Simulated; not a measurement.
## Ga2AsP: geometry relaxation (part 1 of 2)

Ga2AsP (R3m, 12 atoms in the cell), computed with DFT r2SCAN, scalar-relativistic, plane waves, PAW, no spin polarisation.

The structure derives from a Materials Project entry. It belongs to a series of runs on one base structure; here: 0 of 3 P sites taken by Sb, cell and atoms relaxed.

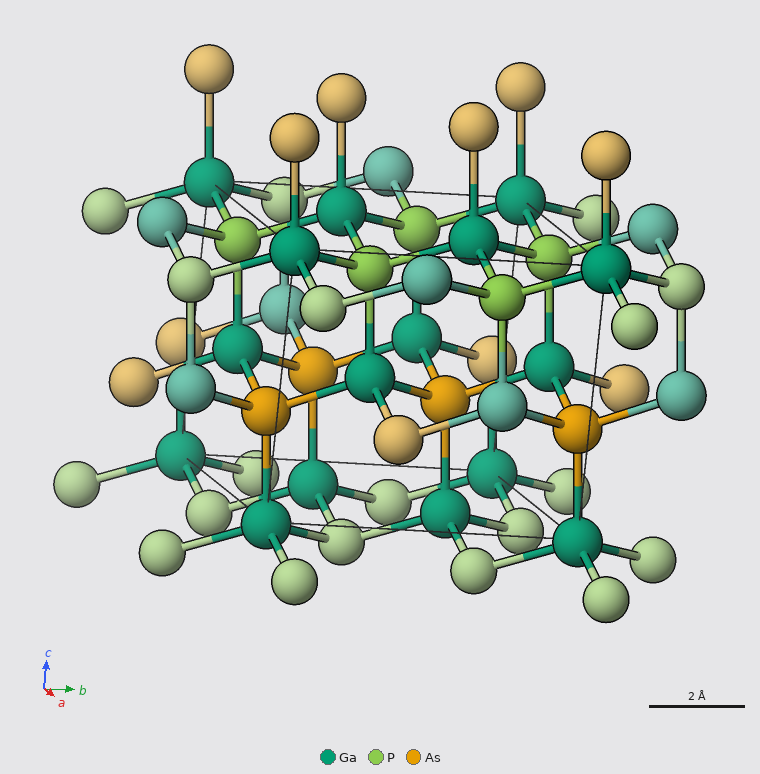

**Figure 1.** The structure as given in the input (ball-and-stick view of the cell of the calculation, seen slightly off an axis; neighbours outside the cell are drawn fainter). An atom can appear more than once, as a periodic image. Near neighbours in the periodic cell (some may lie outside the picture): Ga has 1 As at 2.45 Å and 3 P at 2.39 Å; Ga has 3 As at 2.42 Å and 1 P at 2.36 Å; P has 4 Ga at 2.36 to 2.39 Å; As has 4 Ga at 2.42 to 2.45 Å.

### The input
```yaml
crystal:
  lattice:
    - [0.0, -6.806366974, 0.0]
    - [5.894486707, -3.403183487, 0.0]
    - [0.0, -2.2687889914, 6.4205015696]
  atoms:
    - { symbol: Ga, position: [0.6690540027, 0.6666666667, 0.9928379918] }
    - { symbol: Ga, position: [0.3357206694, 0.3333333333, 0.9928379918] }
    - { symbol: Ga, position: [0.0023873361, 1.0, 0.9928379918] }
    - { symbol: Ga, position: [0.1641895788, 0.6666666667, 0.5074312637] }
    - { symbol: Ga, position: [0.8308562454, 0.3333333333, 0.5074312637] }
    - { symbol: Ga, position: [0.4975229121, 0.0, 0.5074312637] }
    - { symbol: P, position: [0.0416162516, 0.6666666667, 0.8751512453] }
    - { symbol: P, position: [0.7082829182, 0.3333333333, 0.8751512453] }
    - { symbol: P, position: [0.3749495849, 1.0, 0.8751512453] }
    - { symbol: As, position: [0.5418068436, 0.6666666667, 0.3745794692] }
    - { symbol: As, position: [0.2084735103, 0.3333333333, 0.3745794692] }
    - { symbol: As, position: [0.8751401769, 1.0, 0.3745794692] }
basis:
  ecutwfc: 500
kpoints:
  mp_grid: { grid: [6, 6, 6] }
hamiltonian:
  xc: r2scan
scf:
  occupations: { method: gaussian, width: 0.1 }
output:
  forces: true
  stress: true
  eigenvalues: true
relax:
  adjacent_minimum: "off"
  f_tol: 0.015
  max_steps: 60
  cell: { stress_tol: 0.15 }
```

Launch command:
```bash
dft run input.yaml --threads 2 --pin off --max-ram 5120MiB --backend cpu --events-out ev --progress --plain --runs-dir out
```

### The program's output
```
Engine: dft, x86_64-unknown-linux-gnu
Pseudopotentials: kind: paw
Pseudopotential: Ga, paw, valence charge 13, recommended cutoff 500 eV (meta_gga), Ga.paw
Pseudopotential: P, paw, valence charge 5, recommended cutoff 500 eV (meta_gga), P.paw
Pseudopotential: As, paw, valence charge 15, recommended cutoff 500 eV (meta_gga), As.paw
Functional definition: r2SCAN
  parameter k0 = 0.174
  parameter k1 = 0.065
  parameter a1 = 4.9479
  exchange = r2scan_x(k0 = k0, k1 = k1, a1 = a1)
  correlation = r2scan_c
Crystal: 12 atoms, lattice volume = 257.591 Å³
Basis set: ecut = 500 eV, 6541 PW (Γ), exchange–correlation on 200×200×200 points (64 copies of the dense FFT grid, shifted against one another)
Bands: 83, of which v1, the nominal top of the filled ones, is band 69 counted from 1 (68 counted from 0)
Symmetry: 6 space group operations
Space group: R3m (ITA 160), of the structure as read, at distance tolerance 6.4e-5 Å
k-points: 68 of 216 (time reversal used)
Non-local potential: Ga, projectors of the file, l = 0: 2, l = 1: 2, l = 2: 3, l = 3: 1
Non-local potential: P, projectors of the file, l = 0: 2, l = 1: 2, l = 2: 2
Non-local potential: As, projectors of the file, l = 0: 2, l = 1: 2, l = 2: 3, l = 3: 1
PAW form: soft (Blöchl's): semilocal exchange-correlation on the pseudo side does not see the compensation charge
PAW frozen core: Ga, regenerated for the run's functional (the file was generated under x = pbe(κ = 0.804, μ = 0.2195149727645171), c = pbe(β = 0.06672455060314922))
PAW frozen core: P, regenerated for the run's functional (the file was generated under x = pbe(κ = 0.804, μ = 0.2195149727645171), c = pbe(β = 0.06672455060314922))
PAW frozen core: As, regenerated for the run's functional (the file was generated under x = pbe(κ = 0.804, μ = 0.2195149727645171), c = pbe(β = 0.06672455060314922))
PAW one-centre angular grid: Ga, 590 points (default); XC on 160 Gauss nodes
PAW one-centre angular grid: P, 302 points (default); XC on 160 Gauss nodes
PAW one-centre angular grid: As, 590 points (default); XC on 160 Gauss nodes
Initial density: superposition of atomic densities (neutral atoms: chi_scale 0, normalization atom), corrected by the library's trained network
Initial wavefunctions: pseudopotential atomic-orbital guess
Functional: x = r2scan, c = r2scan; τ floored in thin density (d = 2e-4 eV/Å³)
SCF iter   1: F=—  HF=-39618.566645 eV  |F-HF|=—  |Δ(HF+E_count)|=         —  Δρ=8.52e-3  dr2=1.12e-1  dr2_τ=3.38e-2  ethr=1.77e-3  ⟨swp⟩=6.9  Hψ=22583  notcnv=0  defer=1
preconditioner: auto → Resta (q_TF=auto, 2.459 Å⁻¹)  ε∞=3.6  [insulator: Δε(μ)=1.465 eV  Ē_g=14.916 eV  σ=0.100 eV  W_gap=1.00  n_scr=62 (ndim 8)  ℏωp=24.0 eV  f_vac=0.043  D(μ)=0.00/eV (n_scr^D=0)  ε∞_Penn≈3.6]
SCF iter   2: F=—  HF=-39618.612961 eV  |F-HF|=—  |Δ(HF+E_count)|=   4.63e-2  Δρ=1.96e-3  dr2=7.98e-3  dr2_τ=4.91e-4  ethr=8.12e-5  ⟨swp⟩=2.0  Hψ=11683  notcnv=0  defer=490
SCF iter   3: F=—  HF=-39618.610164 eV  |F-HF|=—  |Δ(HF+E_count)|=   2.80e-3  Δρ=1.83e-3  dr2=4.15e-3  dr2_τ=5.52e-5  ethr=5.78e-6  ⟨swp⟩=2.0  Hψ=8826  notcnv=0  defer=490
SCF iter   4: F=—  HF=-39618.610633 eV  |F-HF|=—  |Δ(HF+E_count)|=   4.68e-4  Δρ=3.62e-4  dr2=2.96e-4  dr2_τ=5.12e-6  ethr=3.01e-6  ⟨swp⟩=2.5  Hψ=9008  notcnv=0  defer=490
SCF iter   5: F=—  HF=-39618.610639 eV  |F-HF|=—  |Δ(HF+E_count)|=   6.87e-6  Δρ=9.35e-5  dr2=2.67e-5  dr2_τ=7.16e-7  ethr=2.14e-7  ⟨swp⟩=2.0  Hψ=9849  notcnv=0  defer=490
SCF iter   6: F=—  HF=-39618.610644 eV  |F-HF|=—  |Δ(HF+E_count)|=   4.67e-6  Δρ=3.99e-5  dr2=5.88e-6  dr2_τ=1.28e-7  ethr=1.94e-8  ⟨swp⟩=2.0  Hψ=9849  notcnv=0  defer=490
SCF iter   7: F=—  HF=-39618.610647 eV  |F-HF|=—  |Δ(HF+E_count)|=   3.10e-6  Δρ=7.15e-6  dr2=1.87e-7  dr2_τ=4.94e-9  ethr=4.26e-9  ⟨swp⟩=2.0  Hψ=6786  notcnv=0  defer=490
SCF iter   8: F=-39618.610647 eV  HF=-39618.610647 eV  |F-HF|=4.82e-8  |Δ(HF+E_count)|=   8.46e-8  Δρ=3.09e-6  dr2=2.82e-8  dr2_τ=8.24e-10  ethr=7.25e-11  ⟨swp⟩=11.9  Hψ=28557  notcnv=0
SCF 1 converged in 8 iterations: F = -39618.610647 eV  dr2 = 2.82e-8
  greatest PAW one-centre occupation: 0.999 electrons in one spin orbital (limit 2), on the As atom at site 11 (counted from 0), in its partial waves of l = 2
relax step   1: F+E_penalty+E_count = -39618.61064719 eV  Δ(F+E_penalty+E_count) = +0.000e0 eV  max|allowed force component| = 1.520e-3 eV/Å  Δτ_max = 0.0000 Å  P = +0.000 GPa  Ω = 257.591 Å³  (8 SCF iters, dr2 threshold 1.00e-7 eV, accepted)
Initial density: handed on by an earlier stage of this run
Initial wavefunctions: pseudopotential atomic-orbital guess (no wavefunctions were taken with the density)
iter 1 solved again at ethr=5.78e-7 eV; its pass at ethr=3.10e-3 eV (dr2=7.98e-4 eV) is discarded
SCF iter   1: F=—  HF=-39618.610634 eV  |F-HF|=—  |Δ(HF+E_count)|=         —  Δρ=4.31e-6  dr2=4.00e-8  dr2_τ=9.30e-10  ethr=5.78e-7  ⟨swp⟩=3.0  Hψ=35064  notcnv=0
eigensolver tolerance schedule: the retry pair's looser diagonalisation over-reported the residual by 19967.53 of it (diagonalisation noise at an unbounded share of the residual, at the tolerance the schedule requests for it); recorded, not acted on — ethr = c·dr2/N_el stays at c = 1.0e-1
preconditioner: auto → Resta (q_TF=auto, 2.459 Å⁻¹)  ε∞=3.6  [insulator: Δε(μ)=1.464 eV  Ē_g=14.784 eV  σ=0.100 eV  W_gap=1.00  n_scr=62 (ndim 8)  ℏωp=24.0 eV  f_vac=0.037  D(μ)=0.00/eV (n_scr^D=0)  ε∞_Penn≈3.6]
SCF iter   2: F=—  HF=-39618.610647 eV  |F-HF|=—  |Δ(HF+E_count)|=   1.29e-5  Δρ=3.66e-6  dr2=2.04e-8  dr2_τ=8.33e-10  ethr=2.90e-11  ⟨swp⟩=4.0  Hψ=14976  notcnv=0
SCF iter   3: F=—  HF=-39618.610647 eV  |F-HF|=—  |Δ(HF+E_count)|=   1.20e-8  Δρ=1.70e-6  dr2=5.74e-9  dr2_τ=1.40e-10  ethr=1.48e-11  ⟨swp⟩=2.0  Hψ=8069  notcnv=0
SCF iter   4: F=-39618.610647 eV  HF=-39618.610647 eV  |F-HF|=4.66e-10  |Δ(HF+E_count)|=  7.13e-10  Δρ=5.32e-7  dr2=6.97e-10  dr2_τ=1.51e-11  ethr=1.00e-12  ⟨swp⟩=6.3  Hψ=25661  notcnv=0
SCF 2 converged in 4 iterations: F = -39618.610647 eV  dr2 = 6.97e-10
relax step   2: F+E_penalty+E_count = -39618.61064722 eV  Δ(F+E_penalty+E_count) = -3.443e-8 eV  max|allowed force component| = 1.499e-3 eV/Å  Δτ_max = 0.0000 Å  P = +0.000 GPa  Ω = 257.591 Å³  stress off target by 6.07e-3 GPa  SCF on the basis re-selected at this cell (its energy is not comparable with the rows above)  (4 SCF iters)
```

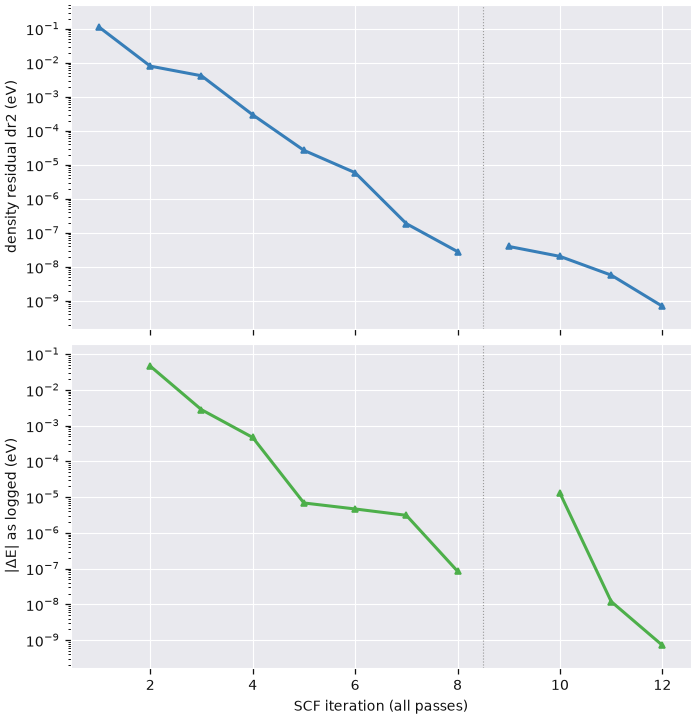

**Figure 2.** Convergence of the self-consistent field: density residual dr2 and size of the energy change against the SCF iteration. The dotted lines part the SCF passes of the relaxation: geometry steps, rejected trials and re-solves on a re-selected basis. The passes take 8 and 4 iterations.

```
basis re-selected at this cell: Δ(F+E_penalty+E_count) = -3.443e-8 eV, ΔP = +0.000 GPa vs the last step (what re-selecting the basis moved, of the pressure what is left beyond the Pulay correction that the steps carried, after the strain that the cell walked since its last selection, with what the two solves' SCF thresholds leave and, on support functions, any second-order correction that the steps lacked; it is no measure of the basis error at this ecutwfc). This SCF's stress stands 6.07e-3 GPa from its target on what of the cell is left free (relax.cell.stress_tol is 1.50e-1 GPa) and its largest allowed force component is 1.50e-3 eV/Å (relax.f_tol is 1.50e-2 eV/Å): within both
SCF converged after 4 iterations
Free energy (F): -39618.610647 eV
Harris-Foulkes:  -39618.610647 eV  (|F-HF|=4.66e-10)
Internal energy: -39618.610647 eV  (E = F + TS)
E sigma→0 (E₀):  -39618.610647 eV
Fermi energy:    8.236044 eV
--- Per-component energies (eV) ---
  E_band       = -1205.891972
  E_kinetic    = 1211.365893
  E_local      = -19182.223779  (includes V_loc(G=0)·N_el)
  E_nonlocal   = 652.423128
  E_hartree    = 9396.961350
  E_xc         = -772.482072
  E_vxc        = -805.811507  (∫ρ·V_xc dr)
  E_paw        = -19295.561766  (= ΣΔE_a)
  E_vpaw       = -1916.137117  (= ΣTr[D̂ρ^β])
  E_aug_tail   = -0.000280  (compensation charges beyond the density's cutoff)
  E_vtau       = 40.567261  (kinetic-family band-sum trace: ∫τ·v_τ [+ j·A + Jᵃ·Aᵃ] dr)
  E_ewald      = -11620.529954
  E_core_change = -8.563169  (= ΣΔE_core)
  E_smearing   = -0.000000  (= −TS)
  E_closure    = -0.000000  (closes the sum)
  Σ components = -39618.610647   (vs F -39618.610647, Δ=0.00e0)
--- Forces (eV/Å), atoms counted from 1 ---
  atom   1  Ga     0.00000000    -0.00007755    -0.00050203
  atom   2  Ga     0.00000000    -0.00007755    -0.00050203
  atom   3  Ga    -0.00000000    -0.00007755    -0.00050203
  atom   4  Ga     0.00000000    -0.00009118    -0.00149867
  atom   5  Ga    -0.00000000    -0.00009118    -0.00149867
  atom   6  Ga     0.00000000    -0.00009118    -0.00149867
  atom   7  P      0.00000000     0.00008054     0.00107680
  atom   8  P     -0.00000000     0.00008054     0.00107680
  atom   9  P      0.00000000     0.00008054     0.00107680
  atom  10  As    -0.00000000     0.00008819     0.00092545
  atom  11  As     0.00000000     0.00008819     0.00092545
  atom  12  As     0.00000000     0.00008819     0.00092545
  max |Σ_I F_I| component: 4.66e-6 eV/Å
```

Cost: the r2SCAN cell relaxation behind this (12 atoms in its input) took 4 min of wall time on 2 threads of AMD EPYC 7R43 (Zen 3), with a peak memory of 1.9 GiB. The host was shared, so the time is rough. The program was a development build.
